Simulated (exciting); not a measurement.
# The O K absorption edge of BaSO₄, electron and core hole interacting

BaSO₄, cubic, space group F4̄3m (No. 216); a = 7.398 Å. The all-electron program exciting solved the Bethe–Salpeter equation for the O K edge on LDA bands, with 47 empty bands on 3 × 3 × 3 k-points and a Lorentzian half width of 0.45 eV. The legend names which part of the interaction between the excited electron and the core hole is kept.

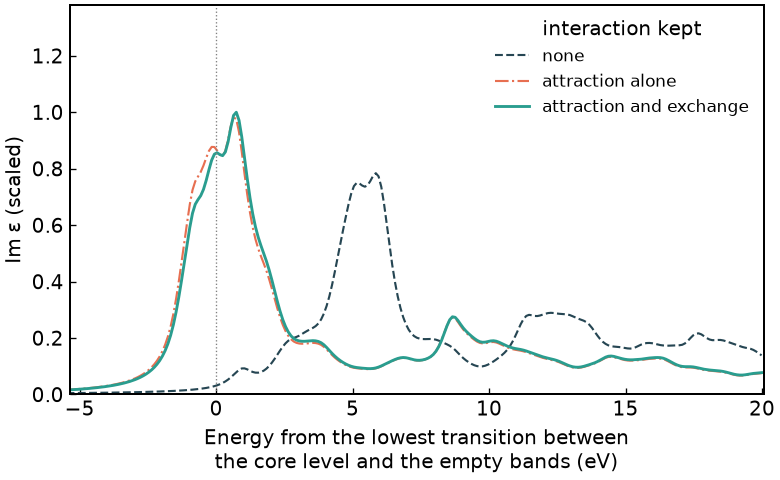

In the range drawn the curve without any interaction is highest at 5.2 and 5.8 eV, the one with the full interaction at 0.7 eV. Of the absorption drawn, the part below 3 eV rises from 8 to 57 %: the attraction between the electron and the hole moves weight down. The first bright line lies 1.2 eV below the plot's zero: there the electron is bound to the core hole, though the broadening merges the line with its neighbours. On 27 k-points such energies aren't converged. With 27 k-points the small features at higher energy aren't all real. Whether BaSO₄ takes this structure at room conditions isn't tested here.

Unless a measurement is named, the values are calculated.

Wall times in the study that this comes from, which may hold more runs than are used here (exciting, LDA, LAPW, BaSO4, 6 atoms, k-mesh 3×3×3), on shared hosts:

| run | empty bands | hardware | runs | wall time |
| --- | --- | --- | --- | --- |
| SCF | – | 4 MPI ranks of Arm Neoverse V2 | 2 | 3 to 3.1 min each |
| core-level BSE | 47 | 4 MPI ranks of Arm Neoverse V2 | 1 | 19 min |
| independent-particle core spectrum, from stored matrix elements | 47 | 4 threads of Arm Neoverse V2 | 1 | 3 s |
| core-level BSE without exchange, from stored matrix elements | 47 | 4 threads of Arm Neoverse V2 | 1 | 10 s |

Each time is that of one step. Some steps read the files of earlier runs, which need not all be listed here.
